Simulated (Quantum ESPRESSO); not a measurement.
# MnAs: non-collinear starts, part 2 of 2

Aim: see whether a non-collinear arrangement of the moments of MnAs lies under the collinear ones.

Quantum ESPRESSO 7.5; LDA; plane waves with GBRV 1.5 LDA potentials, no spin-orbit coupling.

So far, absolute magnetization (μB): step 2 (start 1: collinear parallel) 6.59; step 3 (start 2: random 1) 6.12.

The database entry behind the starting cell differs from later determinations by our own check (0.1 to 0.3 % short, probably kX units), so it need not match the best structure at ambient conditions.

### Step 4. Start 3: random 2

pw.in reads:

```
&CONTROL
  calculation = 'scf'
  prefix = 'pwscf'
  outdir = './tmp'
  pseudo_dir = './pseudo'
  disk_io = 'nowf'
/
&SYSTEM
  ibrav = 0
  celldm(1) = 8
  nat = 4
  ntyp = 3
  ecutwfc = 34
  ecutrho = 238
  nbnd = 56
  occupations = 'smearing'
  smearing = 'fd'
  degauss = 0.00734986
  noncolin = .true.
  starting_magnetization(1) = 0.2333
  angle1(1) = 82.875
  angle2(1) = -175.491
  starting_magnetization(2) = 0.2333
  angle1(2) = 140.812
  angle2(2) = -69.041
  starting_magnetization(3) = 0
  nosym = .true.
/
&ELECTRONS
  conv_thr = 4d-08
  electron_maxstep = 150
  mixing_beta = 0.3
/
ATOMIC_SPECIES
Mn1    54.9380 mn_lda_v1.5.uspp.F.UPF
Mn2    54.9380 mn_lda_v1.5.uspp.F.UPF
As     74.9216 as_lda_v1.uspp.F.UPF
CELL_PARAMETERS alat
   0.8763604902952    0.0000000000000    0.0000000000000
  -0.4381802451476    0.7589504474591    0.0000000000000
   0.0000000000000    0.0000000000000    1.3443039219057
ATOMIC_POSITIONS crystal
Mn1     0.0000000000    0.0000000000    0.0000000000
Mn2     0.0000000000    0.0000000000    0.5000000000
As      0.3333333333    0.6666666667    0.2500000000
As      0.6666666667    0.3333333333    0.7500000000
K_POINTS automatic
5 5 3 0 0 0
```

Command:

```bash
$ OMP_NUM_THREADS=1 mpirun -n 4 pw.x -nk 4 -in pw.in > pw.out
```

The program printed:

```text
     [... lines left out ...]
Program PWSCF v.7.5 starts
     [... lines left out ...]
     number of atoms/cell      =            4
     [... lines left out ...]
     number of electrons       =        40.00
     number of Kohn-Sham states=           56
     kinetic-energy cutoff     =      34.0000  Ry
     charge density cutoff     =     238.0000  Ry
     scf convergence threshold =      4.0E-08
     [... lines left out ...]
     Noncollinear calculation without spin-orbit
     [... lines left out ...]
     No symmetry found
     [... lines left out ...]
     number of k points=    75  Fermi-Dirac smearing, width (Ry)=  0.0073
     [... lines left out ...]
     iteration #147     ecut=    34.00 Ry     beta= 0.30
     [... lines left out ...]
     atom number    1 relative position :    0.0000   0.0000   0.0000
     [... lines left out ...]
     magnetization :         -1.888530   -1.661447   -1.621466
     [... lines left out ...]
     atom number    2 relative position :    0.0000   0.0000   0.6722
     [... lines left out ...]
     magnetization :         -1.902407   -1.655794   -1.611174
     [... lines left out ...]
     atom number    3 relative position :   -0.0000   0.5060   0.3361
     [... lines left out ...]
     magnetization :          0.059569    0.052125    0.050796
     [... lines left out ...]
     atom number    4 relative position :    0.4382   0.2530   1.0082
     [... lines left out ...]
     magnetization :          0.059570    0.052126    0.050796
     [... lines left out ...]
     the Fermi energy is    10.7784 ev
!    total energy              =    -502.00367610 Ry
     estimated scf accuracy    <       0.00000002 Ry
     smearing contrib. (-TS)   =      -0.00833333 Ry
     [... lines left out ...]
     total magnetization       =    -3.83    -3.35    -3.27 Bohr mag/cell
     absolute magnetization    =     6.59 Bohr mag/cell
     convergence has been achieved in 147 iterations
```

Elapsed: 20 min, on 4 MPI ranks of Arm Neoverse V1, shared host; peak memory 0.59 GiB; 82 min of CPU time.

Spin moment in the atom's sphere by atom:

```tsv
atom	x (μB)	y (μB)	z (μB)	size
Mn1	-1.89	-1.66	-1.62	2.99
Mn2	-1.90	-1.66	-1.61	2.99
As3	0.06	0.05	0.05	0.09
As4	0.06	0.05	0.05	0.09
```

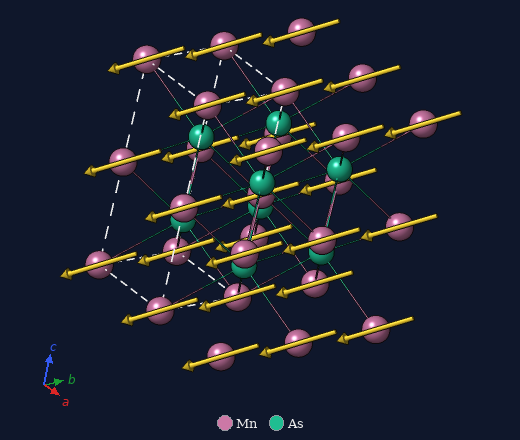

Spin moment in the atom's sphere as arrows, the longest 2.99 μB. Bonds to atoms that aren't drawn are left out. 2×2×1 cells are drawn. Some periodic images of atoms are drawn too.

Numbers from this step:

```
smearing term TS       : 0.1134 eV
magnetization          : -3.831, -3.352, -3.267 μB
absolute magnetization : 6.594 μB
final state            : ferromagnetic
```

### Step 5. Start 4: collinear alternating

Edit pw.in of step 4 so:

```diff
@@ -20,9 +20,8 @@
   starting_magnetization(1) = 0.2333
-  angle1(1) = 82.875
-  angle2(1) = -175.491
+  angle1(1) = 0
+  angle2(1) = 0
   starting_magnetization(2) = 0.2333
-  angle1(2) = 140.812
-  angle2(2) = -69.041
+  angle1(2) = 180
+  angle2(2) = 0
   starting_magnetization(3) = 0
-  nosym = .true.
 /
```

The program printed:

```text
     [... lines left out ...]
Program PWSCF v.7.5 starts
     [... lines left out ...]
     number of atoms/cell      =            4
     [... lines left out ...]
     number of electrons       =        40.00
     number of Kohn-Sham states=           56
     kinetic-energy cutoff     =      34.0000  Ry
     charge density cutoff     =     238.0000  Ry
     scf convergence threshold =      4.0E-08
     [... lines left out ...]
     Noncollinear calculation without spin-orbit
     [... lines left out ...]
     12 Sym. Ops., with inversion, found
     [... lines left out ...]
     number of k points=    12  Fermi-Dirac smearing, width (Ry)=  0.0073
     [... lines left out ...]
     iteration # 13     ecut=    34.00 Ry     beta= 0.30
     [... lines left out ...]
     atom number    1 relative position :    0.0000   0.0000   0.0000
     [... lines left out ...]
     magnetization :          0.000000   -0.000000    2.808811
     [... lines left out ...]
     atom number    2 relative position :    0.0000   0.0000   0.6722
     [... lines left out ...]
     magnetization :          0.000000    0.000000   -2.808914
     [... lines left out ...]
     atom number    3 relative position :   -0.0000   0.5060   0.3361
     [... lines left out ...]
     magnetization :         -0.000000    0.000000    0.000005
     [... lines left out ...]
     atom number    4 relative position :    0.4382   0.2530   1.0082
     [... lines left out ...]
     magnetization :         -0.000000    0.000000    0.000005
     [... lines left out ...]
     the Fermi energy is    10.7017 ev
!    total energy              =    -501.99944704 Ry
     estimated scf accuracy    <       0.00000001 Ry
     smearing contrib. (-TS)   =      -0.00766612 Ry
     [... lines left out ...]
     total magnetization       =     0.00    -0.00    -0.00 Bohr mag/cell
     absolute magnetization    =     6.12 Bohr mag/cell
     convergence has been achieved in  13 iterations
```

Elapsed: 16 s, on 4 MPI ranks; peak memory 0.47 GiB.

Spin moment in the atom's sphere by atom:

```tsv
atom	x (μB)	y (μB)	z (μB)	size
Mn1	0.00	0.00	2.81	2.81
Mn2	0.00	0.00	-2.81	2.81
As3	0.00	0.00	0.00	0.00
As4	0.00	0.00	0.00	0.00
```

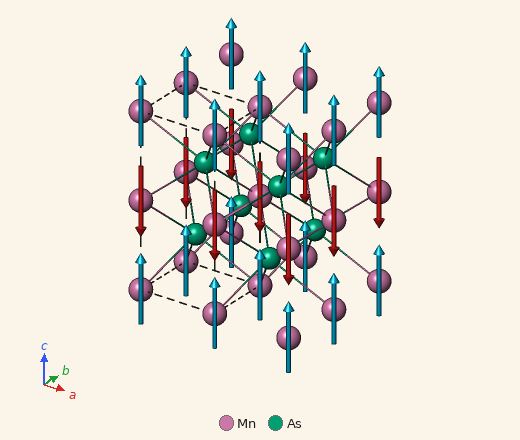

Spin moment in the atom's sphere as arrows, the longest 2.81 μB. The two directions have two colours. Bonds to atoms that aren't drawn are left out. 2×2×1 cells are drawn. Some periodic images of atoms are drawn too.

This step gave:

- smearing term TS: 0.1043 eV
- magnetization: 0, 0, 0 μB
- absolute magnetization: 6.12 μB
- final state: antiferromagnetic

### Step 6. The textures together

Textures, by row:

```tsv
start	final state	energy over the lowest (meV a seeded atom)	smallest moment (μB)	largest moment (μB)	net moment (μB a cell)	angles to the first moment (degrees)
collinear parallel	ferromagnetic	0	2.992	2.992	6.047	0
random 1	antiferromagnetic	28.77	2.808	2.808	0.01155	180
random 2	ferromagnetic	0	2.993	2.993	6.048	0
collinear alternating	antiferromagnetic	28.77	2.809	2.809	0	180
```

### Step 7. Results

```yaml
lowest_start: collinear parallel and random 2
its_final_state: ferromagnetic
its_moments: 2.99 μB
its_net_moment: 6.05 μB a cell
```

**Reading.** No finished start ends non-collinear. The mesh is coarse, so differences of some ten meV can be noise where moments are itinerant. Without spin–orbit coupling only the angles between moments matter. The cell holds only so many moments, so longer spirals cannot form in it. Energies are free energies at an electronic temperature of 1160 K, which lowers moments and differences where the moments are itinerant. The cutoff lies under the 40 Ry that these files are usually run at.

[Logs and program files are shortened in this print: banners, set-up blocks, solver, clock and traceback lines can be left out without a mark of their own.]

[Logs are printed without paths, hosts, clocks, repeated set-up lines and the standing remarks that a program may print on its own settings, such as how far it seeks lower states.]

[Hosts, paths, dates, database ids (printed as entryN), source tags and the programs' standing remarks are cut or masked in the printed files.]

[Where a cell is said to come from a database of computed structures, the database is the Materials Project.]
